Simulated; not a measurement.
# AlSiGe+ (triplet): wave-function methods side by side, cc-pVDZ

Aim: climb from Hartree-Fock through coupled cluster and multireference methods for AlSiGe+ (triplet) at one geometry and basis, and see what each rung misses.

Computed with an electronic-structure code, Gaussian basis. Level: cc-pVDZ, core rule «outside noble gas», up to 24 orbitals frozen.

To be run: UHF; CCSD(T) on ROHF; BCCD(T) on ROHF; CISD as a restricted active space (open shells left free, so some higher excitations enter); CCSDT(Q) on ROHF; CCSDT(Q) on UHF; CASSCF and MRCISD+Q, 10 electrons in 10 orbitals; CASSCF and NEVPT4(SD), 10 electrons in 10 orbitals; CASSCF and NEVPT2, 10 electrons in 10 orbitals.

37 further runs of the same task are left out: 20 that didn't finish, 17 set aside as unsound or not needed. Runs told in other sessions of the task aren't counted.

## (1) The system

The geometry is a PBE0/def2-TZVP stationary point (not a proven minimum) of the parent state, kept for this charge and spin. No spin-orbit coupling is included. The filled d shell of Ge may be among the frozen orbitals whatever the setting's name suggests.

3 atoms, charge 1, spin multiplicity 3.

Atoms are counted from 1 here; the program's logs count them from 0.

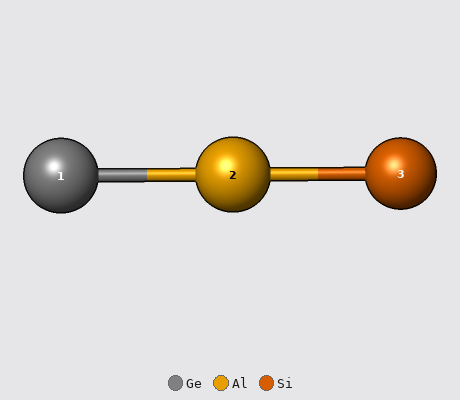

The geometry (germanium grey, aluminium amber, silicon orange); atoms are numbered from 1 in the order of the file.

In the tables R marks a restricted open-shell determinant and U an unrestricted one; 'frontier' is the active space of 10 electrons in 10 orbitals; energies count from the table's Hartree-Fock row.

## (2) UHF

Contents of in.yaml:

```yaml
crystal:
  periodic: [false, false, false]
  atoms:
    - {symbol: Ge, position_ang: [0.000000, 0.000000, 2.389300]}
    - {symbol: Al, position_ang: [0.000000, 0.000000, -0.020100]}
    - {symbol: Si, position_ang: [0.000000, 0.000000, -2.369200]}
basis:
  gaussian: {orbitals: cc-pVDZ}
total_charge: 1
magnetization: {spin_polarized: true, initial_magnetization: 2}
hamiltonian: {xc: hf}
output: {orbitals: {seedname: orbitals}}
```

Command:

```sh
$ dft run in.yaml --threads 1 --pin off --events-out ev --progress --plain --max-ram 2393MiB
```

Output (excerpt; [...] marks lines left out):

```text
Functional definition: HF
  name "HF"
  cite "Fock, Z. Phys. 61, 126 (1930) doi:10.1007/BF01340294"
  parent pbe
[...]
696 factors; integrals over basis functions are off by at most 7.0e-4 eV
[...]
mean field -70908.87264874 eV, -2605.8530060809 hartree, gradient 1.0e-5 eV, S^2 2.924789; 15 other end points of the search recorded, 0 dependent functions left out
reference -70908.87264874 eV, -2605.8530060809 hartree; 30, 28 occupied and 33, 35 virtual orbitals, 696 factors
Total energy: -70908.87264874 eV, -2605.8530060809 hartree
```

Run time: 19 s. Hardware: 1 thread of Arm Neoverse V1, shared host.

From the report: ⟨S²⟩ of the determinant 2.925 (pure triplet: 2.00). The determinant of HF (⟨S²⟩ 2.92) is far from a pure spin state, so its energy mixes those of several spin states; that is harmless only where they are near-degenerate.

## (3) CCSD(T) on ROHF

in.yaml: that of step 2 with these lines changed.

```diff
@@ -9,4 +9,3 @@
 total_charge: 1
-magnetization: {spin_polarized: true, initial_magnetization: 2}
-hamiltonian: {xc: hf}
-output: {orbitals: {seedname: orbitals}}
+magnetization: {spin_polarized: false, initial_magnetization: 2}
+correlation: {method: ccsd_t, electrons: outside_noble_gas}
```

The command is unchanged.

Output (excerpt; [...] marks lines left out):

```text
Functional definition: HF
  name "HF"
  cite "Fock, Z. Phys. 61, 126 (1930) doi:10.1007/BF01340294"
  parent pbe
[...]
696 factors; integrals over basis functions are off by at most 7.0e-4 eV
[...]
mean field -70908.52762822 eV, -2605.8403268107 hartree, gradient 2.7e-6 eV, S^2 2.000000; 26 other end points of the search recorded, 0 dependent functions left out
[...]
determinant -70908.52762822 eV, -2605.8403268107 hartree, with singles and doubles -70913.83499909 eV, -2606.0353690927 hartree
determinant -70908.33873808 eV, -2605.8333852261 hartree, with singles and doubles -70913.54095765 eV, -2606.0245632693 hartree
determinant -70907.96776894 eV, -2605.8197523618 hartree, with singles and doubles -70913.73873637 eV, -2606.0318315032 hartree
determinant -70907.07154641 eV, -2605.7868167911 hartree, with singles and doubles -70913.03994801 eV, -2606.0061515046 hartree
[...]
determinant -70908.33873808 eV, -2605.8333852261 hartree, with singles and doubles -70913.54111253 eV, -2606.0245689611 hartree
determinant -70907.96776894 eV, -2605.8197523618 hartree, with singles and doubles -70913.73802954 eV, -2606.0318055275 hartree
unrestricted determinant -70908.87264874 eV, -2605.8530060809 hartree, S^2 2.9248
24 core orbitals not correlated: weight in the atoms' cores, before any rotation towards them, 1.000 or more for the frozen orbitals, at most 0.000 for the correlated occupied ones
reference -70907.96776894 eV, -2605.8197523618 hartree; 6, 4 occupied and 33, 35 virtual orbitals, 696 factors
second order -4.58649681 eV of doubles, -0.03622373 eV of singles
cycle   1  -5.31928898 eV  change   -8.0e-1 eV  update   1.1e-1
[...]
cycle  13  -5.77026066 eV  change   -4.5e-6 eV  update   6.0e-6
perturbative correction -0.39844700 eV, -0.0146426570 hartree
WARN: these amplitudes may be one of several solutions (largest doubles amplitude 0.20, level shift 0.37 eV)
Total energy: -70914.13647660 eV, -2606.0464481868 hartree
```

It took 58 s on 1 thread of Arm Neoverse V1, shared host.

From the report: correlation -6.1687 eV; T1 0.038; largest double amplitude 0.20. The report flags that the cluster equations may have other roots.

## (4) BCCD(T) on ROHF

in.yaml: that of step 3 with these lines changed.

```diff
@@ -10,2 +10,2 @@
 magnetization: {spin_polarized: false, initial_magnetization: 2}
-correlation: {method: ccsd_t, electrons: outside_noble_gas}
+correlation: {method: bccd_t, electrons: outside_noble_gas}
```

The command is unchanged.

Output (excerpt; [...] marks lines left out):

```text
Functional definition: HF
  name "HF"
  cite "Fock, Z. Phys. 61, 126 (1930) doi:10.1007/BF01340294"
  parent pbe
[...]
696 factors; integrals over basis functions are off by at most 7.0e-4 eV
[...]
mean field -70908.52762822 eV, -2605.8403268107 hartree, gradient 2.7e-6 eV, S^2 2.000000; 26 other end points of the search recorded, 0 dependent functions left out
[...]
determinant -70908.52762822 eV, -2605.8403268107 hartree, with singles and doubles -70913.83499909 eV, -2606.0353690927 hartree
determinant -70908.33873808 eV, -2605.8333852261 hartree, with singles and doubles -70913.54095765 eV, -2606.0245632693 hartree
determinant -70907.96776894 eV, -2605.8197523618 hartree, with singles and doubles -70913.73873637 eV, -2606.0318315032 hartree
determinant -70907.07154641 eV, -2605.7868167911 hartree, with singles and doubles -70913.03994801 eV, -2606.0061515046 hartree
[...]
determinant -70908.33873808 eV, -2605.8333852261 hartree, with singles and doubles -70913.54111253 eV, -2606.0245689611 hartree
determinant -70907.96776894 eV, -2605.8197523618 hartree, with singles and doubles -70913.73802954 eV, -2606.0318055275 hartree
unrestricted determinant -70908.87264874 eV, -2605.8530060809 hartree, S^2 2.9248
24 core orbitals not correlated: weight in the atoms' cores, before any rotation towards them, 1.000 or more for the frozen orbitals, at most 0.000 for the correlated occupied ones
reference -70907.96776894 eV, -2605.8197523618 hartree; 6, 4 occupied and 33, 35 virtual orbitals, 696 factors
second order -4.58649681 eV of doubles, -0.03622373 eV of singles
cycle   1  -5.74818062 eV  change    2.2e-2 eV  update   1.6e-2
[...]
cycle   9  -5.74973101 eV  change   -1.2e-6 eV  update   1.2e-5
perturbative correction -0.41865540 eV, -0.0153853023 hartree
WARN: these amplitudes may be one of several solutions (largest doubles amplitude 0.20, level shift 0.37 eV)
Total energy: -70914.13615535 eV, -2606.0464363813 hartree
```

Run time: 58 s. Hardware: 1 thread of Arm Neoverse V1, shared host.

From the report: correlation -6.1684 eV; largest double amplitude 0.20. The report flags that the cluster equations may have other roots.

## (5) CISD as a restricted active space (open shells left free, so some higher excitations enter)

in.yaml: that of step 4 with these lines changed.

```diff
@@ -10,2 +10,2 @@
 magnetization: {spin_polarized: false, initial_magnetization: 2}
-correlation: {method: bccd_t, electrons: outside_noble_gas}
+correlation: {active_space: {ras: {orbitals: [4, 2, 33], electrons: 10, max_holes: 2, max_particles: 2}, fixed_orbitals: true}}
```

Same command.

Output (excerpt; [...] marks lines left out):

```text
Functional definition: HF
  name "HF"
  cite "Fock, Z. Phys. 61, 126 (1930) doi:10.1007/BF01340294"
  parent pbe
[...]
696 factors; integrals over basis functions are off by at most 7.0e-4 eV
[...]
mean field -70908.52762822 eV, -2605.8403268107 hartree, gradient 2.7e-6 eV, S^2 2.000000; 18 other end points of the search recorded, 0 dependent functions left out
reference -70908.52762822 eV, -2605.8403268107 hartree; 30, 28 occupied and 33, 35 virtual orbitals, 696 factors
state -70913.27269912 eV, -2606.0147049500 hartree
Total energy: -70913.27269912 eV, -2606.0147049500 hartree
```

Run time: 12 s. Hardware: 1 thread of Arm Neoverse V1, shared host.

From the report: 40,242 determinants.

## (6) CCSDT(Q) on ROHF

in.yaml: that of step 5 with these lines changed.

```diff
@@ -10,2 +10,2 @@
 magnetization: {spin_polarized: false, initial_magnetization: 2}
-correlation: {active_space: {ras: {orbitals: [4, 2, 33], electrons: 10, max_holes: 2, max_particles: 2}, fixed_orbitals: true}}
+correlation: {method: ccsdt_q, electrons: outside_noble_gas}
```

The command is unchanged.

Output (excerpt; [...] marks lines left out):

```text
Functional definition: HF
  name "HF"
  cite "Fock, Z. Phys. 61, 126 (1930) doi:10.1007/BF01340294"
  parent pbe
[...]
1190 factors; integrals over basis functions are off by at most 1.2e-7 eV
[...]
mean field -70908.52765589 eV, -2605.8403278277 hartree, gradient 1.6e-6 eV, S^2 2.000000; 27 other end points of the search recorded, 0 dependent functions left out
[...]
determinant -70908.52765589 eV, -2605.8403278277 hartree, with singles and doubles -70913.83504463 eV, -2606.0353707662 hartree
determinant -70908.33876006 eV, -2605.8333860338 hartree, with singles and doubles -70913.54099832 eV, -2606.0245647637 hartree
determinant -70907.96780588 eV, -2605.8197537192 hartree, with singles and doubles -70913.73877295 eV, -2606.0318328473 hartree
determinant -70907.07157803 eV, -2605.7868179534 hartree, with singles and doubles -70913.03997127 eV, -2606.0061523594 hartree
[...]
determinant -70907.96780588 eV, -2605.8197537192 hartree, with singles and doubles -70913.73807656 eV, -2606.0318072555 hartree
determinant -70906.97442850 eV, -2605.7832477738 hartree, with singles and doubles -70913.32874772 eV, -2606.0167646981 hartree
[...]
unrestricted determinant -70908.87268330 eV, -2605.8530073511 hartree, S^2 2.9248
24 core orbitals not correlated: weight in the atoms' cores, before any rotation towards them, 1.000 or more for the frozen orbitals, at most 0.000 for the correlated occupied ones
reference -70907.96780588 eV, -2605.8197537192 hartree; 6, 4 occupied and 33, 35 virtual orbitals, 1190 factors
second order -4.58651083 eV of doubles, -0.03622365 eV of singles
cycle   1  -5.31930357 eV  change   -8.0e-1 eV  update   1.3e-1
[...]
cycle  24  -6.27132367 eV  change   -1.5e-8 eV  update   3.2e-7
perturbative correction -0.05856441 eV, -0.0021522025 hartree
WARN: these amplitudes may be one of several solutions (largest doubles amplitude 0.33, level shift 0.37 eV)
Total energy: -70914.29769397 eV, -2606.0523728159 hartree
```

Wall time 2.1 min (1 thread of Arm Neoverse V1, shared host); peak memory 0.45 GiB.

From the report: correlation -6.3299 eV; T1 0.046; largest double amplitude 0.33. The report flags that the cluster equations may have other roots.

(Continued in part 2 of 2.)
